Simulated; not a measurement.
# Relaxation around a Ba interstitial in BaO

A Ba interstitial in BaO, a crystal with space group Fm3̄m: neutral, in a supercell of 55 atoms. The atoms were relaxed with r²SCAN.

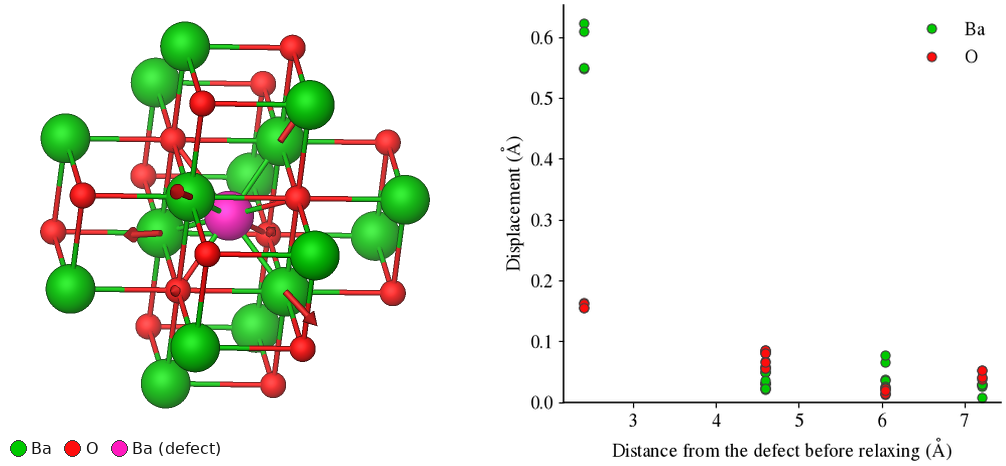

Left: the surroundings of the defect before relaxing, with arrows 2 times as long as the displacements. Right: how far each other atom moves.

The nearest neighbours of the Ba atom are four O and four Ba. Their distance from it grows from 2.40 to 2.73 Å on average. They don't all do so alike: afterwards they lie between 2.47 and 2.99 Å away. The largest displacement of another atom is 0.62 Å; beyond 5.9 Å, half the shortest distance between a defect and its periodic image, no atom moves by more than 0.08 Å.

Measured cost: 6 min on 4 threads of Arm Neoverse V1, shared host (relaxation of atoms, r2SCAN, Ba28O27, 55 atoms, k-mesh 1×1×1, cutoff 500 eV).
